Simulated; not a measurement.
# BN (P6_3/mmc): converging the G0W0 gap, part 2 of 2

How do accuracy and time trade against each other in G0W0 on BN (P6_3/mmc)?

G0W0 on PBE, plane waves, PAW. Known limits of the many-body steps: not at the basis limit; coarse k mesh.

So far. Step 4 (230 empty bands, screening to 200 eV): Against the run with 9×9×2 mesh, 107 empty bands, screening to 120 eV, the gap moves by +0.15 eV. Step 5 (Changing the k mesh: 6×6×2 mesh, 107 empty bands …): Against the run with 9×9×2 mesh, 107 empty bands, screening to 120 eV, the gap moves by −0.13 eV, while the start moved by −0.12 eV. A band edge is found at another k point on this mesh.

The database entry behind the starting cell differs from later determinations by our own check (about 0.3 % short, minor phase), so it need not match the best structure at ambient conditions.

## Step 6: Changing the frequency model: 9×9×2 mesh, 107 empty bands, screening to 120 eV, plasmon pole

A plasmon pole stands in for the full frequency dependence of the screening; this run shows what that costs in accuracy.

File input.yaml:

```yaml
crystal:
  lattice:
    - [2.49824, 0.0, 0.0]
    - [-1.24912, 2.1635393048, 0.0]
    - [0.0, 0.0, 6.6357]
  atoms:
    - { symbol: B, position: [0.3333333333, 0.6666666667, 0.25] }
    - { symbol: B, position: [0.6666666667, 0.3333333333, 0.75] }
    - { symbol: "N", position: [0.3333333333, 0.6666666667, 0.75] }
    - { symbol: "N", position: [0.6666666667, 0.3333333333, 0.25] }
kpoints:
  mp_grid: { grid: [9, 9, 2] }
hamiltonian:
  xc: pbe
scf:
  occupations: { method: fixed }
gw:
  n_empty_bands: 107
  ecut_chi: 120
  qp_bands: [v2, c2]
  qp_kpoints: band_edges
  screening: { model: godby_needs }
```

Command:

```console
> dft run input.yaml --threads 2 --pin off --max-ram 92160MiB --backend cuda --events-out ev --progress --plain --runs-dir out --devices 1 --max-vram 13GiB  # rebuilt from the run's record
```

Numbers of over 12 decimals in the logs are rounded to 6 here.

The log of the run:

```text
GPUs: using 1 of 1 available (devices: 1).
[...]
GPU FFT provider: cuFFT
GPU libraries: cuBLAS 13.8.2, cuFFT 12.4.0, cuSOLVER 12.3.4
Crystal: 4 atoms, lattice volume = 35.866 Å³
Basis set: ecut = 420 eV, 689 PW (Γ)
Bands: 12, of which v1, the nominal top of the filled ones, is band 8 counted from 1 (7 counted from 0)
Symmetry: 24 space group operations
[...]
k-points: 24 of 162
[...]
1    10     12.4367    -6.3642    -4.3738   -11.4058  0.8340    13.1070    13.1045  root
[...]
23     7      4.7935   -20.6259     2.6715   -17.2111  0.8041     4.0476     4.0502  root
    23     8      4.7935   -20.6259     2.6715   -17.2111  0.8041     4.0476     4.0502  root
    23     9      9.4569    -6.1903    -4.5100   -11.5679  0.8285    10.3281    10.3245  root
    23    10      9.4569    -6.1903    -4.5100   -11.5679  0.8285    10.3281    10.3245  root
[key lines of the parts left out:]
SCF converged after 6 iterations
Free energy (F): -1084.801081 eV
Fermi energy:    4.793511 eV
```

Wall time 13 s (1 × NVIDIA H100 80GB HBM3 (shared by 6 runs) with 2 threads of AMD EPYC 7R13 (Zen 3), shared host); peak memory 1.2 GiB; 15 s of CPU time.

This step gave:

| Property | Result |
| --- | --- |
| bands summed | 115 |
| plasmon-pole fit frequency | 24.80 eV |
| RPA ε∞ on this mesh (eigenvalues) | 2.533, 4.558, 4.558 |
| plane waves in the screening matrix | 107 |
| G0W0 gap on the mesh | 5.908 eV |
| k of the valence top | 0.3333, 0.3333, -0.5 |
| k of the conduction bottom | 0.1111, 0.4444, 0 |
| starting gap on the mesh | 4.413 eV |
| least direct G0W0 gap on the computed points | 6.253 eV |

Against the run with 9×9×2 mesh, 107 empty bands, screening to 120 eV, the gap moves by −0.011 eV.

## Step 7: Changing the files: 9×9×2 mesh, 107 empty bands, screening to 120 eV, hard PAW files

Other atomic data (hard PAW) test the pseudisation: the cutoff goes from 420 to 870 eV, with the same valence electrons.

input.yaml, as its differences from that of step 6:

```diff
@@ -14,2 +14,3 @@
   xc: pbe
+  pseudopotentials: { kind: paw, source: dft }
 scf:
@@ -21,2 +22,2 @@
   qp_kpoints: band_edges
-  screening: { model: godby_needs }
+  screening: { model: contour_deformation }
```

The log of the run:

```text
GPUs: using 1 of 1 available (devices: 1).
[...]
GPU FFT provider: cuFFT
GPU libraries: cuBLAS 13.8.2, cuFFT 12.4.0, cuSOLVER 12.3.4
Crystal: 4 atoms, lattice volume = 35.866 Å³
Basis set: ecut = 870 eV, 2047 PW (Γ)
Bands: 12, of which v1, the nominal top of the filled ones, is band 8 counted from 1 (7 counted from 0)
Symmetry: 24 space group operations
[...]
k-points: 24 of 162
[...]
1    10     12.4312    -6.3475    -4.4103   -11.3889  0.8146    13.0670    13.0622  root
[...]
23     7      4.7834   -20.6242     2.6261   -17.2055  0.7851     3.9842     3.9909  root
    23     8      4.7834   -20.6242     2.6261   -17.2055  0.7851     3.9842     3.9909  root
    23     9      9.4499    -6.1846    -4.5498   -11.5476  0.8107    10.2700    10.2631  root
    23    10      9.4499    -6.1846    -4.5498   -11.5476  0.8107    10.2700    10.2631  root
[key lines of the parts left out:]
SCF converged after 7 iterations
Free energy (F): -1084.778175 eV
Fermi energy:    4.783429 eV
```

It took 18 s on 1 × NVIDIA H100 80GB HBM3 (shared by 6 runs) with 2 threads; peak memory 1.2 GiB; 28 s of CPU time.

This step gave:

```
bands summed                                 : 115
RPA ε∞ on this mesh (eigenvalues)            : 2.534, 4.558, 4.558
plane waves in the screening matrix          : 107
G0W0 gap on the mesh                         : 5.916 eV
k of the valence top                         : 0.3333, 0.3333, -0.5
k of the conduction bottom                   : 0.1111, 0.4444, 0
starting gap on the mesh                     : 4.412 eV
least direct G0W0 gap on the computed points : 6.254 eV
```

Against the run with 9×9×2 mesh, 107 empty bands, screening to 120 eV, the gap moves by −0.003 eV.

## Step 8: Side by side

Times are wall times on 1 × NVIDIA H100 80GB HBM3 (shared by 6 runs) with 2 threads of AMD EPYC 7R13 (Zen 3), shared host, good to a factor of about two.

```csv
mesh,files,frequency,bands summed,cutoff (eV),start (eV),G0W0 (eV),time,host memory (GiB)
9×9×2,default PAW,contour deformation,45,60,4.413,5.827,9.5 s,1.0
9×9×2,default PAW,contour deformation,115,120,4.413,5.919,15 s,1.1
9×9×2,default PAW,contour deformation,238,200,4.413,6.066,17 s,1.3
6×6×2,default PAW,contour deformation,115,120,4.295,5.786,6.7 s,1.0
9×9×2,default PAW,plasmon pole,115,120,4.413,5.908,13 s,1.2
9×9×2,hard PAW,contour deformation,115,120,4.412,5.916,18 s,1.2
```

How the two edges are built up, in eV (the quasiparticle level is the starting level plus Σx plus Σc less Vxc):

```csv
run,edge,start,Σx,Σc,Vxc,Z,QP
45 bands,valence top,4.79,-20.63,3.07,-17.21,0.79,4.44
45 bands,conduction bottom,9.21,-5.87,-4.02,-10.95,0.82,10.27
115 bands,valence top,4.79,-20.63,2.63,-17.21,0.79,4.01
115 bands,conduction bottom,9.21,-5.87,-4.36,-10.95,0.82,9.93
238 bands,valence top,4.79,-20.63,2.39,-17.21,0.78,3.77
238 bands,conduction bottom,9.21,-5.87,-4.46,-10.95,0.82,9.83
```

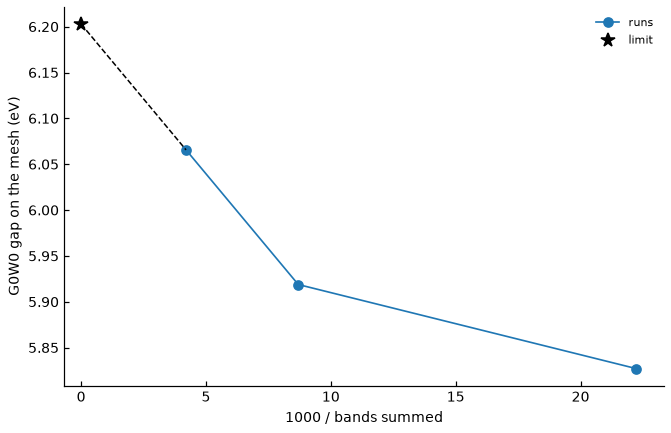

The gap against one over the number of bands; the dashed line carries the two highest rungs to the limit.

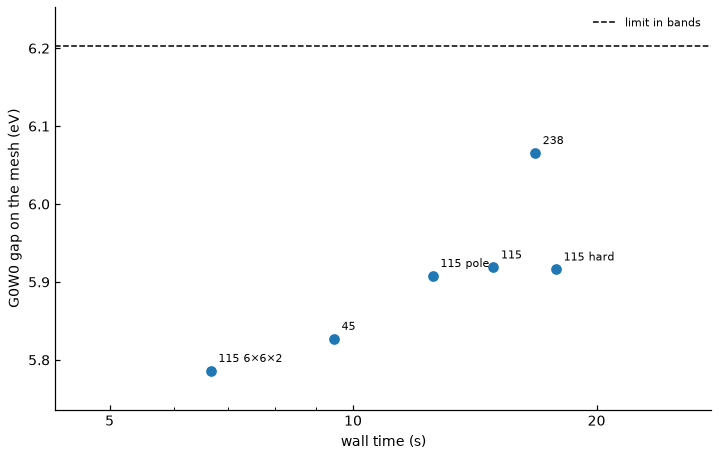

Result against wall time.

## Step 9: Outcome

| Property | Result |
| --- | --- |
| 45 bands, 60 eV | 5.827 eV |
| 115 bands, 120 eV | 5.919 eV |
| 238 bands, 200 eV | 6.066 eV |
| estimated limit in bands and cutoff | 6.20 eV |
| mesh and start | 9×9×2, PBE |

**Reading.** A line in one over the bands through the two highest rungs gives 6.20 eV, +0.14 eV from the top rung; the pair below gives 5.98 eV, so the estimate is still climbing. The rungs stand 0.38 eV (45 bands), 0.28 eV (115 bands) and 0.14 eV (238 bands) from it. From 45 to 238 bands the gap moves by +0.24 eV. Σc changes by −0.68 eV at the valence top and −0.44 eV at the conduction bottom, so the levels themselves move more than the gap between them. On the 6×6×2 mesh in place of 9×9×2 the gap differs by −0.13 eV, of which −0.12 eV is already in the start. The plasmon-pole model gives −0.01 eV against contour deformation, 1 % of the correction. Hard PAW files move the gap by −0.003 eV at equal bands and cutoff, −0.001 eV of it in the start. The 9×9×2 mesh misses a band edge: over a band path and its finer mesh (run apart) the PBE gap is 4.25 eV, so the G0W0 gap over the zone may lie about 0.16 eV below its value on the mesh. The 9×9×2 mesh is coarse for this cell (its supercell is 13 Å along the shortest edge). The RPA ε∞ on it, from the PBE start, is 2.53 and 4.53; such meshes misread the long-range screening, most where the gap is narrow.

[Paths, hosts, dates, memory and timing lines, banners, echoed tables and standing remarks are left out of the program output.]

[Logs are printed without paths, hosts, clocks, repeated set-up lines and the standing remarks that a program may print on its own settings, such as how far it seeks lower states.]

[Runs of the session that timed out or met a known fault of the program may be left out.]

[Cells called generated may have been cut or substituted from an entry of the Crystallography Open Database or the Materials Project.]

[Hosts, paths, dates, database ids (printed as entryN), source tags and the programs' standing remarks are cut or masked in the printed files.]
